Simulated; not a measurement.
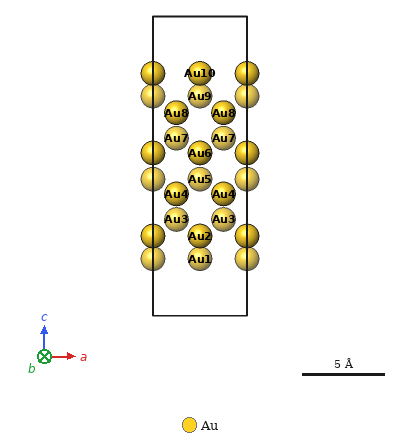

The input geometry (spheres-only view of the 2 × 1 repeat of the cell, with the vacuum cut short, along the b axis; atoms are numbered from 1 in the order of the input). An atom can appear more than once, as a periodic image.

**Au: single-point calculation**

The run: single-point calculation of Au (slab, 10 atoms in the cell). Method and program: DFT, r2SCAN, plane waves, PAW, no spin polarisation.

The structure derives from an entry of the Crystallography Open Database. Figures and captions count atoms from 1; the log counts them from 0 in places.

Input file:
```yaml
crystal:
  lattice:
    - [2.8902925737, 0.0, 0.0]
    - [0.0, 4.8647156942, 0.0]
    - [0.0, 0.0, 26.6809783681]
  atoms:
    - { symbol: Au, position: [0.0, 0.75, 0.2866243199] }
    - { symbol: Au, position: [0.0, 0.25, 0.3388760045] }
    - { symbol: Au, position: [0.5, 0.75, 0.376970472] }
    - { symbol: Au, position: [0.5, 0.25, 0.4358219344] }
    - { symbol: Au, position: [0.0, 0.75, 0.4698210341] }
    - { symbol: Au, position: [0.0, 0.25, 0.5301789633] }
    - { symbol: Au, position: [0.5, 0.75, 0.5641780652] }
    - { symbol: Au, position: [0.5, 0.25, 0.6230295292] }
    - { symbol: Au, position: [0.0, 0.75, 0.6611239959] }
    - { symbol: Au, position: [0.0, 0.25, 0.7133756814] }
basis:
  ecutwfc: "700 eV"
kpoints:
  mp_grid: { grid: [12, 7, 1] }
hamiltonian:
  xc: r2scan
scf:
  occupations: { method: gaussian, width: 0.1 }
output:
  forces: true
  eigenvalues: true
efield:
  axis: 3
  dipole_correction: true
  ramp_width: 0.04
```

Run on 4 threads of Arm Neoverse V2, 24 GiB of memory available, shared host.

Run as:
```bash
dft run input.yaml --threads 4 --pin off --max-ram 10240MiB --backend cpu --events-out ev --progress --plain --runs-dir out
```

Log:
```
Engine: dft, aarch64-unknown-linux-gnu
Pseudopotentials: kind: paw
Pseudopotential: Au, paw, valence charge 19, recommended cutoff 500 eV (meta_gga), Au.paw
Functional definition: r2SCAN
  parameter k0 = 0.174
  parameter k1 = 0.065
  parameter a1 = 4.9479
  exchange = r2scan_x(k0 = k0, k1 = k1, a1 = a1)
  correlation = r2scan_c
Crystal: 10 atoms, lattice volume = 375.147 Å³
Basis set: ecut = 700 eV, 15779 PW (Γ), exchange–correlation on 100×180×960 points (64 copies of the dense FFT grid, shifted against one another)
Bands: 114, of which v1, the nominal top of the filled ones, is band 95 counted from 1 (94 counted from 0)
Symmetry: 4 space group operations
k-points: 28 of 84
Non-local potential: Au, projectors of the file, l = 0: 3, l = 1: 2, l = 2: 2, l = 3: 1
PAW form: soft (Blöchl's): semilocal exchange-correlation on the pseudo side does not see the compensation charge
PAW frozen core: Au, regenerated for the run's functional (the file was generated under x = pbe(κ = 0.804, μ = 0.2195149727645171), c = pbe(β = 0.06672455060314922))
PAW one-centre angular grid: Au, 590 points (default); XC on 160 Gauss nodes
Initial density: superposition of atomic densities (neutral atoms: chi_scale 0, normalization atom), corrected by the library's trained network
Initial wavefunctions: pseudopotential atomic-orbital guess
Functional: x = r2scan, c = r2scan; τ floored in thin density (d = 2e-4 eV/Å³)
SCF iter   1: F=—  HF=-131632.937080 eV  |F-HF|=—  |Δ(HF+E_count)|=         —  Δρ=1.02e-2  dr2=6.83e-1  dr2_τ=3.16e-2  ethr=1.77e-3  p=0.000 e·Å  D=1.18e-10 V/Å  ΔV_dip=-0.00 eV  dr2_dipole=3.80e-8  V_vac-E_F(+/−)=4.86/4.86 eV  ⟨swp⟩=6.8  Hψ=12848  notcnv=0  defer=142
efield: sawtooth ramp at fractional position 0.9800 (placed from the atoms, in the widest stretch of the axis that holds none; the zero of the levels goes with the place), width 0.0400; the density the first Hamiltonian is built on has a dipole p = 0.000 e·Å; the dipole correction subtracts the counter field D = 1.18e-10 V/Å, which shifts the + side's vacuum level by -0.00 eV against the − side's; the planar-averaged density in the ramp window peaks in size at 7.9e-6 e/Å³
preconditioner: auto → LDOS  [metal: Δε(μ)=0.010 eV  Ē_g=9.417 eV  σ=0.100 eV  W_gap=0.06  n_scr=72 (ndim 8)  ℏωp=20.1 eV  f_vac=0.488  D(μ)=3.42/eV (n_scr^D=10)  β→1.0]
SCF iter   2: F=—  HF=-131633.008034 eV  |F-HF|=—  |Δ(HF+E_count)|=   7.10e-2  Δρ=1.13e-2  dr2=4.63e-1  dr2_τ=5.87e-2  ethr=3.60e-4  p=-0.000 e·Å  D=-1.14e-5 V/Å  ΔV_dip=0.00 eV  dr2_dipole=2.02e-7  V_vac-E_F(+/−)=4.86/4.86 eV  ⟨swp⟩=2.1  Hψ=6039  notcnv=0  defer=358
SCF iter   3: F=—  HF=-131632.871268 eV  |F-HF|=—  |Δ(HF+E_count)|=   1.37e-1  Δρ=9.54e-4  dr2=1.39e-2  dr2_τ=5.66e-4  ethr=2.43e-4  p=-0.000 e·Å  D=-4.55e-6 V/Å  ΔV_dip=0.00 eV  dr2_dipole=2.56e-8  V_vac-E_F(+/−)=4.91/4.91 eV  ⟨swp⟩=2.5  Hψ=5384  notcnv=0  defer=358
SCF iter   4: F=—  HF=-131632.872183 eV  |F-HF|=—  |Δ(HF+E_count)|=   9.15e-4  Δρ=4.22e-4  dr2=1.67e-3  dr2_τ=1.45e-4  ethr=7.31e-6  p=0.000 e·Å  D=1.95e-6 V/Å  ΔV_dip=-0.00 eV  dr2_dipole=1.33e-11  V_vac-E_F(+/−)=4.95/4.95 eV  ⟨swp⟩=2.0  Hψ=4943  notcnv=0  defer=358
SCF iter   5: F=—  HF=-131632.871838 eV  |F-HF|=—  |Δ(HF+E_count)|=   3.45e-4  Δρ=1.79e-4  dr2=1.05e-4  dr2_τ=8.51e-6  ethr=8.80e-7  p=0.000 e·Å  D=3.38e-7 V/Å  ΔV_dip=-0.00 eV  dr2_dipole=2.99e-10  V_vac-E_F(+/−)=4.95/4.95 eV  ⟨swp⟩=2.0  Hψ=4827  notcnv=0  defer=358
SCF iter   6: F=—  HF=-131632.871844 eV  |F-HF|=—  |Δ(HF+E_count)|=   5.74e-6  Δρ=4.31e-5  dr2=1.54e-5  dr2_τ=1.45e-6  ethr=5.51e-8  p=0.000 e·Å  D=1.87e-8 V/Å  ΔV_dip=-0.00 eV  dr2_dipole=5.38e-11  V_vac-E_F(+/−)=4.95/4.95 eV  ⟨swp⟩=2.8  Hψ=4972  notcnv=0  defer=358
SCF iter   7: F=—  HF=-131632.871563 eV  |F-HF|=—  |Δ(HF+E_count)|=   2.80e-4  Δρ=1.43e-5  dr2=1.32e-6  dr2_τ=5.88e-8  ethr=8.08e-9  p=0.000 e·Å  D=1.21e-7 V/Å  ΔV_dip=-0.00 eV  dr2_dipole=1.67e-14  V_vac-E_F(+/−)=4.95/4.95 eV  ⟨swp⟩=2.0  Hψ=4447  notcnv=0  defer=358
SCF iter   8: F=-131632.871563 eV  HF=-131632.871563 eV  |F-HF|=4.21e-8  |Δ(HF+E_count)|=   6.66e-9  Δρ=4.41e-6  dr2=3.81e-8  dr2_τ=5.13e-9  ethr=5.26e-11  p=0.000 e·Å  D=7.38e-8 V/Å  ΔV_dip=-0.00 eV  dr2_dipole=4.92e-14  V_vac-E_F(+/−)=4.95/4.95 eV  ⟨swp⟩=14.9  Hψ=19407  notcnv=0
SCF 1 converged in 8 iterations: F = -131632.871563 eV  dr2 = 3.81e-8
  greatest PAW one-centre occupation: 1.003 electrons in one spin orbital (limit 2), on the Au atom at site 4 (counted from 0), in its partial waves of l = 0
```

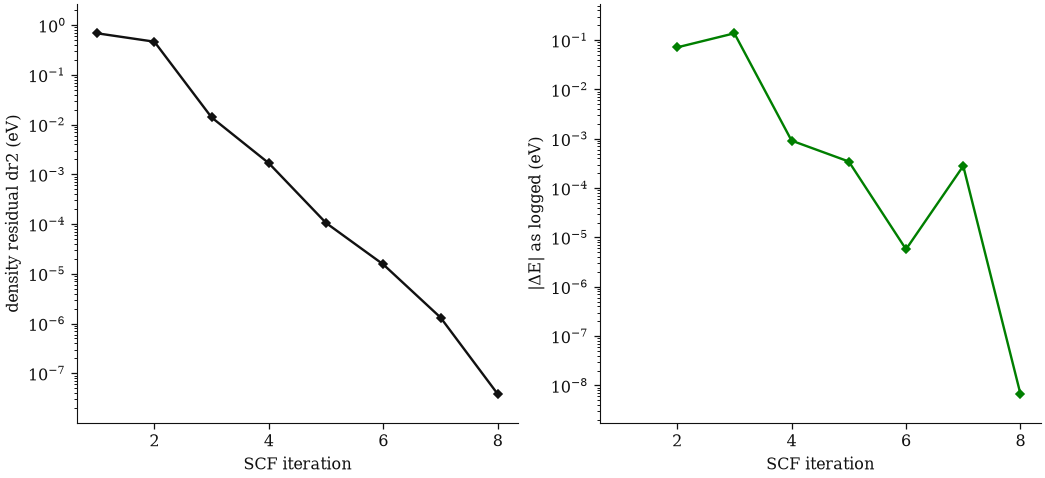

Convergence of the self-consistent field: density residual dr2 and size of the energy change against the SCF iteration. The residual falls at every step.

```
SCF converged after 8 iterations
Free energy (F): -131632.871563 eV
Harris-Foulkes:  -131632.871563 eV  (|F-HF|=4.21e-8)
Internal energy: -131632.853720 eV  (E = F + TS)
E sigma→0 (E₀):  -131632.862642 eV
Entropy (-TS):   -0.017843 eV (-1.784 meV/atom)
Fermi energy:    6.516782 eV
Dipole field:    D = 0.000000 V/Å  (p = 0.000001 e·Å, saw-weighted, corrected)
Work function:   Φ+ = 4.9462 eV   Φ− = 4.9462 eV
Levels:          The Fermi level and band energies are counted from a zero that moves with the ramp; work functions are not
--- Per-component energies (eV) ---
  E_band       = -4844.113717
  E_kinetic    = 6051.726755
  E_local      = -307628.558551  (includes V_loc(G=0)·N_el)
  E_nonlocal   = 761.256491
  E_hartree    = 151289.803772
  E_xc         = -2175.090530
  E_vxc        = -3060.263518  (∫ρ·V_xc dr)
  E_paw        = -97314.815914  (= ΣΔE_a)
  E_vpaw       = -3757.821457  (= ΣTr[D̂ρ^β])
  E_aug_tail   = 0.000536  (compensation charges beyond the density's cutoff)
  E_vtau       = 210.006941  (kinetic-family band-sum trace: ∫τ·v_τ [+ j·A + Jᵃ·Aᵃ] dr)
  E_efield     = 0.000000  (sawtooth field / dipole correction)
  E_vefield    = 0.000000  (∫n·V_field dr)
  E_ewald      = 117384.586959
  E_core_change = -1.763237  (= ΣΔE_core)
  E_smearing   = -0.017843  (= −TS)
  E_closure    = -0.000000  (closes the sum)
  Σ components = -131632.871563   (vs F -131632.871563, Δ=0.00e0)
--- Forces (eV/Å), atoms counted from 1 ---
  atom   1  Au     0.00000000    -0.00000000    -0.00069972
  atom   2  Au     0.00000000    -0.00000000    -0.00319377
  atom   3  Au     0.00000000    -0.00000000    -0.00833535
  atom   4  Au     0.00000000     0.00000000     0.00414978
  atom   5  Au     0.00000000     0.00000000     0.01115686
  atom   6  Au     0.00000000    -0.00000000    -0.01115638
  atom   7  Au     0.00000000    -0.00000000    -0.00414957
  atom   8  Au     0.00000000     0.00000000     0.00833501
  atom   9  Au     0.00000000     0.00000000     0.00319353
  atom  10  Au     0.00000000     0.00000000     0.00069952
  max |Σ_I F_I| component: 9.89e-8 eV/Å
--- Band table (eV; the first three rows and the last of 28) ---
  k-point 0: bands = ["-101.0039", "-100.9999", "-100.9733", "-100.9733", "-100.9356", "-100.9353", "-100.6352", "-100.6352", "-100.3420", "-100.3420", "-51.9454", "-51.9414", "-51.9233", "-51.8952", "-51.8563", "-51.8538", "-51.8407", "-51.8347", "-51.8338", "-51.8197", "-51.7946", "-51.7868", "-51.7856", "-51.7741", "-51.7678", "-51.7610", "-51.7543", "-51.7464", "-51.5378", "-51.5378", "-51.4782", "-51.4782", "-51.4644", "-51.4644", "-51.2168", "-51.2167", "-51.1863", "-51.1863", "-51.1859", "-51.1859", "-2.8549", "-2.0286", "-1.0050", "-0.5653", "-0.2948", "-0.2098", "0.0565", "0.0894", "0.4984", "0.6779", "0.7753", "1.0471", "1.5298", "1.5304", "1.6097", "1.7137", "1.7247", "1.8753", "1.8846", "1.9931", "2.0206", "2.0208", "2.0695", "2.2422", "2.2504", "2.2607", "2.3032", "2.3234", "2.3955", "2.6291", "2.6306", "2.6307", "2.6348", "2.6740", "2.7147", "2.7407", "2.8293", "2.8502", "3.2502", "3.4142", "3.4529", "3.5516", "3.8514", "3.8904", "4.0536", "4.1600", "4.1774", "4.1828", "4.1936", "4.3049", "4.4736", "4.4745", "4.5438", "4.7053", "5.3934", "6.5723", "7.0905", "8.1307", "8.6067", "9.1503", "9.3640", "9.8369", "9.9481", "10.9552", "11.1735", "11.5859", "11.9272", "12.0149", "12.8085", "12.8153", "14.2601", "14.4016", "14.7585", "15.0095"]
  k-point 1: bands = ["-101.0037", "-101.0000", "-100.9732", "-100.9732", "-100.9356", "-100.9353", "-100.6352", "-100.6352", "-100.3420", "-100.3420", "-51.9490", "-51.9349", "-51.9272", "-51.8870", "-51.8643", "-51.8476", "-51.8416", "-51.8334", "-51.8309", "-51.8198", "-51.7903", "-51.7867", "-51.7856", "-51.7775", "-51.7682", "-51.7674", "-51.7545", "-51.7473", "-51.5377", "-51.5377", "-51.4787", "-51.4787", "-51.4645", "-51.4645", "-51.2162", "-51.2162", "-51.1873", "-51.1873", "-51.1859", "-51.1859", "-2.6888", "-1.8808", "-0.9260", "-0.5608", "-0.4081", "-0.1669", "0.0838", "0.1238", "0.6335", "0.6437", "0.7841", "1.0311", "1.3409", "1.3695", "1.4781", "1.5631", "1.5788", "1.6646", "1.7603", "1.8016", "2.0151", "2.0615", "2.1014", "2.1064", "2.2056", "2.3679", "2.4408", "2.4412", "2.5096", "2.5241", "2.5885", "2.7748", "2.8173", "2.8276", "2.9092", "2.9758", "3.1204", "3.2312", "3.2921", "3.3185", "3.4223", "3.4591", "3.8943", "3.9064", "4.0678", "4.0750", "4.1424", "4.1434", "4.1811", "4.3214", "4.3919", "4.4015", "4.5526", "4.7002", "5.3629", "5.5239", "6.7573", "7.0999", "8.0772", "8.6491", "9.3627", "10.6037", "10.8458", "11.2597", "11.2736", "11.5959", "12.0398", "12.7443", "12.8498", "13.0606", "14.0622", "14.2665", "15.1790", "15.2087"]
  k-point 2: bands = ["-101.0030", "-101.0005", "-100.9732", "-100.9732", "-100.9357", "-100.9355", "-100.6351", "-100.6351", "-100.3420", "-100.3420", "-51.9539", "-51.9382", "-51.9157", "-51.8701", "-51.8657", "-51.8602", "-51.8301", "-51.8300", "-51.8269", "-51.8204", "-51.7864", "-51.7862", "-51.7857", "-51.7843", "-51.7816", "-51.7698", "-51.7548", "-51.7495", "-51.5374", "-51.5373", "-51.4802", "-51.4802", "-51.4646", "-51.4646", "-51.2146", "-51.2146", "-51.1896", "-51.1896", "-51.1860", "-51.1860", "-2.2169", "-1.4667", "-0.7106", "-0.5962", "-0.5118", "-0.0935", "0.1150", "0.1798", "0.5329", "0.6738", "0.6751", "0.8581", "0.8837", "1.1626", "1.2584", "1.4364", "1.4856", "1.5484", "1.7115", "1.7360", "1.9378", "1.9428", "2.0999", "2.2130", "2.2986", "2.3447", "2.4480", "2.4635", "2.5393", "2.6214", "2.6444", "2.6473", "2.9115", "3.1899", "3.1922", "3.2231", "3.2535", "3.2769", "3.4687", "3.4759", "3.6850", "3.9044", "3.9059", "3.9682", "4.0167", "4.0362", "4.0369", "4.1380", "4.1730", "4.2658", "4.3031", "4.3712", "4.5238", "4.5684", "4.6781", "5.2160", "5.4899", "6.3385", "7.4136", "7.7573", "8.5374", "9.2130", "11.6947", "11.7045", "12.1724", "12.8019", "13.2316", "13.2569", "13.5043", "13.7648", "14.4745", "14.5182", "14.7982", "15.3209"]
  k-point 27: bands = ["-100.9976", "-100.9968", "-100.9691", "-100.9691", "-100.9314", "-100.9314", "-100.6308", "-100.6308", "-100.3377", "-100.3377", "-51.9675", "-51.9644", "-51.9456", "-51.9412", "-51.9122", "-51.9105", "-51.8586", "-51.8575", "-51.8459", "-51.8450", "-51.8426", "-51.8351", "-51.8343", "-51.8228", "-51.7912", "-51.7867", "-51.7775", "-51.7719", "-51.5808", "-51.5808", "-51.5258", "-51.5258", "-51.4745", "-51.4745", "-51.3057", "-51.3057", "-51.2059", "-51.2059", "-51.1819", "-51.1819", "-0.3265", "-0.3188", "-0.0925", "-0.0749", "0.1305", "0.1804", "0.3094", "0.4039", "0.6333", "0.6956", "0.6996", "0.8252", "0.9662", "1.0885", "1.1732", "1.3415", "1.4531", "1.4872", "1.8026", "1.9150", "1.9561", "2.1177", "2.1723", "2.3833", "2.5608", "2.6518", "2.7722", "2.9231", "2.9402", "3.0112", "3.0472", "3.1538", "3.2225", "3.3565", "3.5353", "3.6402", "3.9845", "4.0843", "4.0860", "4.2277", "4.2892", "4.3414", "4.3578", "4.4790", "4.4958", "4.5352", "4.5591", "4.5754", "4.8211", "4.8247", "7.0438", "7.1756", "7.2295", "7.5095", "7.7533", "7.8792", "7.9797", "8.0211", "9.1348", "9.1768", "9.2609", "9.2875", "10.4426", "10.8794", "11.3503", "11.5634", "11.8881", "12.2044", "13.0232", "13.0237", "14.1486", "14.8144", "15.5368", "15.8141"]
```

Results in brief:

```tsv
quantity	value
outcome	converged
electrons treated	190
free energy	−131632.8716 eV
Fermi energy	6.517 eV
gap on the k-point mesh	none (metallic)
largest force (length of the vector)	0.011 eV/Å
wall time	96 s (CPU time 6.3 min)
peak memory	3.6 GiB
```

Remarks:

Settings chosen away from the usual ones: basis.ecutwfc set to 700 eV (from 500). Spin–orbit coupling is left out, which matters for Au.
